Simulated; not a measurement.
# Bi₂Te₃: electron bands

Tellurobismuthite (Bi₂Te₃) in the trigonal space group R3̄m, with a = 4.386 Å and c = 30.497 Å. The plot shows bands computed with PBE (a plane-wave cutoff of 420 eV and 4 × 4 × 4 k-points). Dots are the computed points. Zero is the top of the valence band.

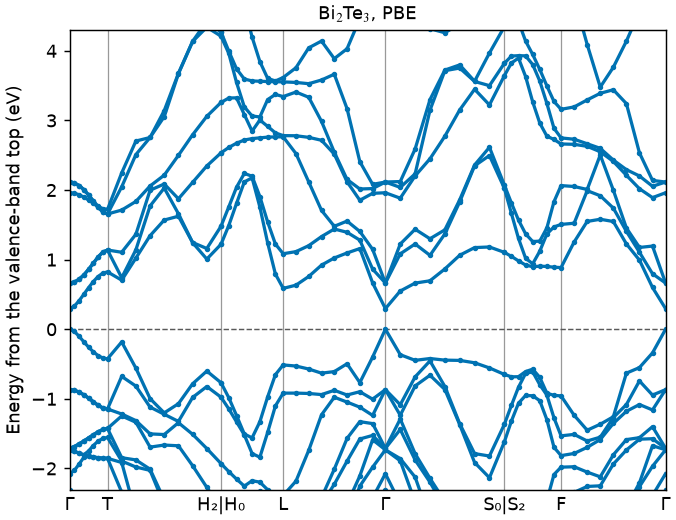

## Read from the plot

1. Where on the path does the valence band peak?
2. Where is the bottom of the conduction band?
3. Is the gap on this path direct, and how large is it?

## Answers

1. At Γ.
2. At Γ.
3. Direct, 0.30 eV.

No spin–orbit coupling is included, which for Bi and Te changes the bands noticeably.

Measured cost of the runs behind these results (PBE, Bi2Te3, 5 atoms, k-mesh 4×4×4, cutoff 420 eV), all on 4 threads of Intel Xeon Platinum 8559C (Emerald Rapids), shared host:

| run | dense mesh | wall time |
| --- | --- | --- |
| SCF | – | 2 s |
| SCF, dense-mesh levels and bands, from a saved state | 12×12×12 | 13 s |
